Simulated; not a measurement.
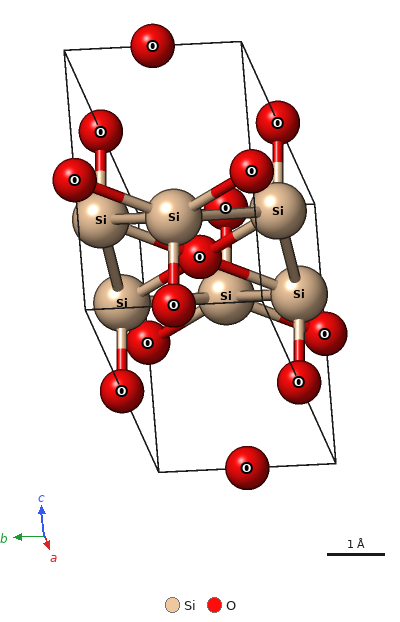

Fig. 1: The structure (ball-and-stick view of the cell 2 times as large as that of the calculation, set on its symmetry axes, seen at an oblique angle). An atom can appear more than once, as a periodic image. Near neighbours in the periodic cell (some may lie outside the picture): Si has 3 O at 1.64 to 2.04 Å and 3 Si at 2.53 to 2.60 Å; O has 4 Si at 2.04 Å; O has 2 Si at 1.64 Å.

# SiO: single-point calculation

The run: single-point calculation of SiO (C2/m, 4 atoms in the cell). Method and program: DFT, PBE, plane waves, PAW, no spin polarisation.

The structure was made by a generator, so it may or may not be a known phase.

### The input
```yaml
crystal:
  lattice:
    - [4.3800970783, -1.5763766234, -0.0121631158]
    - [4.3800970783, 1.5763766234, -0.0121631158]
    - [-2.5228561007, 0.0, 3.965711076]
  atoms:
    - { symbol: Si, position: [0.619013152, 0.619013152, 0.8242285526] }
    - { symbol: Si, position: [0.380986848, 0.380986848, 0.1757714474] }
    - { symbol: O, position: [0.0, 0.0, 0.5] }
    - { symbol: O, position: [0.5, 0.5, 0.0] }
basis:
  ecutwfc: 420
kpoints:
  mp_grid: { grid: [12, 12, 10] }
hamiltonian:
  xc: pbe
scf:
  occupations: { method: gaussian, width: 0.02 }
  mixing: { algorithm: msr1, beta: 0.9 }
output:
  forces: true
  eigenvalues: true
  stress: true
```

Run on 1 thread of Intel Xeon @ 2.50GHz (Skylake/Cascade Lake), 189 GiB of memory available, shared host.

Launched with:
```bash
dft run input.yaml --threads 1 --pin off --max-ram 2560MiB --backend cpu --events-out ev --progress --plain --runs-dir out
```

### The program's output
```
Engine: dft, x86_64-unknown-linux-gnu
Pseudopotentials: kind: paw
Pseudopotential: Si, paw, valence charge 4, recommended cutoff 420 eV (normal), Si.paw
Pseudopotential: O, paw, valence charge 6, recommended cutoff 420 eV (normal), O.paw
Functional definition: PBE
  parameter kappa = 0.804
  parameter beta = 0.06672455060314922
  exchange = pbe_x(kappa = kappa, mu = beta*pi^2/3)
  correlation = pbe_c(beta = beta)
Crystal: 4 atoms, lattice volume = 54.667 Å³
Basis set: ecut = 420 eV, 1083 PW (Γ), exchange–correlation on 64×64×64 points (8 copies of the dense FFT grid, shifted against one another)
Bands: 14, of which v1, the nominal top of the filled ones, is band 10 counted from 1 (9 counted from 0)
Symmetry: 4 space group operations
Space group: C2/m (ITA 12), of the structure as read, at distance tolerance 3.8e-5 Å
k-points: 398 of 1440
Non-local potential: Si, projectors of the file, l = 0: 2, l = 1: 2, l = 2: 2
Non-local potential: O, projectors of the file, l = 0: 2, l = 1: 2, l = 2: 1
PAW form: soft (Blöchl's): semilocal exchange-correlation on the pseudo side does not see the compensation charge
PAW one-centre angular grid: Si, 110 points (default); XC on 64 Gauss nodes
PAW one-centre angular grid: O, 110 points (default); XC on 64 Gauss nodes
Initial density: superposition of atomic densities (neutral atoms: chi_scale 0, normalization atom), corrected by the library's trained network
Initial wavefunctions: pseudopotential atomic-orbital guess
Functional: x = pbe(κ = 0.804, μ = 0.2195149727645171), c = pbe(β = 0.06672455060314922)
SCF iter   1: F=—  HF=-2406.337567 eV  |F-HF|=—  |Δ(HF+E_count)|=         —  Δρ=6.95e-3  dr2=3.31e-2  ethr=1.77e-3  ⟨swp⟩=6.2  Hψ=38372  notcnv=0
preconditioner: auto → none  [insulator: Δε(μ)=0.070 eV  Ē_g=12.686 eV  σ=0.020 eV  W_gap=0.99  n_scr=10 (ndim 8)  ℏωp=22.5 eV  f_vac=0.061  D(μ)=0.01/eV (n_scr^D=0)  ε∞_Penn≈4.1]
SCF iter   2: F=—  HF=-2406.370084 eV  |F-HF|=—  |Δ(HF+E_count)|=   3.25e-2  Δρ=1.73e-2  dr2=1.68e-1  ethr=1.65e-4  ⟨swp⟩=3.0  Hψ=15677  notcnv=0
SCF iter   3: F=—  HF=-2406.332786 eV  |F-HF|=—  |Δ(HF+E_count)|=   3.73e-2  Δρ=3.31e-3  dr2=5.05e-3  ethr=1.65e-4  ⟨swp⟩=3.1  Hψ=12215  notcnv=0
SCF iter   4: F=—  HF=-2406.331755 eV  |F-HF|=—  |Δ(HF+E_count)|=   1.03e-3  Δρ=6.27e-4  dr2=2.12e-4  ethr=2.52e-5  ⟨swp⟩=2.4  Hψ=12609  notcnv=0
SCF iter   5: F=—  HF=-2406.331706 eV  |F-HF|=—  |Δ(HF+E_count)|=   4.88e-5  Δρ=2.29e-4  dr2=2.45e-5  ethr=1.06e-6  ⟨swp⟩=2.0  Hψ=9343  notcnv=0
SCF iter   6: F=—  HF=-2406.331590 eV  |F-HF|=—  |Δ(HF+E_count)|=   1.16e-4  Δρ=3.56e-5  dr2=3.83e-7  ethr=1.22e-7  ⟨swp⟩=2.0  Hψ=8632  notcnv=0
SCF iter   7: F=-2406.331591 eV  HF=-2406.331591 eV  |F-HF|=6.06e-8  |Δ(HF+E_count)|=   6.17e-7  Δρ=9.58e-6  dr2=2.62e-8  ethr=5.00e-10  ⟨swp⟩=6.2  Hψ=29503  notcnv=0
SCF 1 converged in 7 iterations: F = -2406.331591 eV  dr2 = 2.62e-8
  greatest PAW one-centre occupation: 0.877 electrons in one spin orbital (limit 2), on the O atom at site 2 (counted from 0), in its partial waves of l = 0
SCF converged after 7 iterations
Free energy (F): -2406.331591 eV
Harris-Foulkes:  -2406.331591 eV  (|F-HF|=6.06e-8)
Internal energy: -2406.331572 eV  (E = F + TS)
E sigma→0 (E₀):  -2406.331582 eV
Entropy (-TS):   -0.000018 eV (-0.005 meV/atom)
Fermi energy:    7.411074 eV
--- Per-component energies (eV) ---
  E_band       = -37.472773
  E_kinetic    = 435.404481
  E_local      = -978.195263  (includes V_loc(G=0)·N_el)
  E_nonlocal   = 145.755070
  E_hartree    = 359.096114
  E_xc         = -258.731347
  E_vxc        = -282.835882  (∫ρ·V_xc dr)
  E_paw        = -1340.933219  (= ΣΔE_a)
  E_vpaw       = -75.798447  (= ΣTr[D̂ρ^β])
  E_aug_tail   = 0.004870  (compensation charges beyond the density's cutoff)
  E_ewald      = -768.732278
  E_smearing   = -0.000018  (= −TS)
  E_closure    = 0.000000  (closes the sum)
  Σ components = -2406.331591   (vs F -2406.331591, Δ=0.00e0)
--- Forces (eV/Å), atoms counted from 1 ---
  atom   1  Si     0.00066183    -0.00000000    -0.00355456
  atom   2  Si    -0.00066183     0.00000000     0.00355456
  atom   3  O      0.00000000     0.00000000     0.00000000
  atom   4  O      0.00000000     0.00000000     0.00000000
  max |Σ_I F_I| component: 9.47e-30 eV/Å
--- Stress (GPa, compression-positive) ---
       -0.010398      -0.000000       0.002345
       -0.000000       0.013760      -0.000000
        0.002344      -0.000000      -0.032046
  P = ⅓ Tr σ = -0.0096 GPa (-0.096 kbar)
--- Band table (eV; the first three rows and the last of 398) ---
  k-point 0: bands = ["-14.5849", "-12.9713", "-3.7051", "-0.9084", "0.0427", "0.4509", "1.3898", "2.9075", "3.1968", "5.8902", "9.3077", "9.3628", "11.7174", "13.0607"]
  k-point 1: bands = ["-14.5542", "-13.0103", "-3.6678", "-1.2874", "0.4383", "0.4604", "1.4723", "2.8740", "3.0737", "5.9079", "9.4106", "9.4553", "11.7841", "13.1064"]
  k-point 2: bands = ["-14.4657", "-13.1201", "-3.5632", "-1.8431", "0.4856", "0.8847", "1.8690", "2.7740", "2.7865", "5.8951", "9.6986", "9.7108", "11.9214", "13.2697"]
  k-point 397: bands = ["-14.0547", "-13.6007", "-4.0406", "-0.6106", "0.4404", "0.6297", "1.8438", "2.4584", "2.4811", "7.1086", "8.2913", "10.3303", "10.4356", "14.1770"]
```

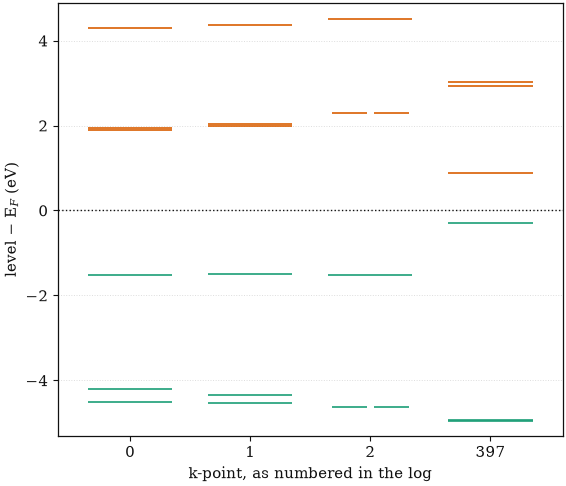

Fig. 2: Kohn–Sham levels near the Fermi level (dotted) at the few k-points that the log prints; levels within 0.02 eV of each other stand side by side. Among these points the highest filled and lowest empty levels are 1.18 eV apart; the gap on the full mesh, 0.04 eV, has an edge at a point that isn't printed.

### Key numbers

- outcome: converged
- space group (tolerance 0.01 Å): C2/m (12)
- electrons treated: 20
- free energy: −2406.3316 eV
- Fermi energy: 7.411 eV
- gap on the k-point mesh: 0.04 eV
- pressure: −0.01 GPa
- largest force (length of the vector): 0.004 eV/Å
- wall time: 38 s
- peak memory: 0.55 GiB

### Notes

Settings chosen away from the usual ones: scf.mixing.algorithm set to msr1; scf.mixing.beta set to 0.9.
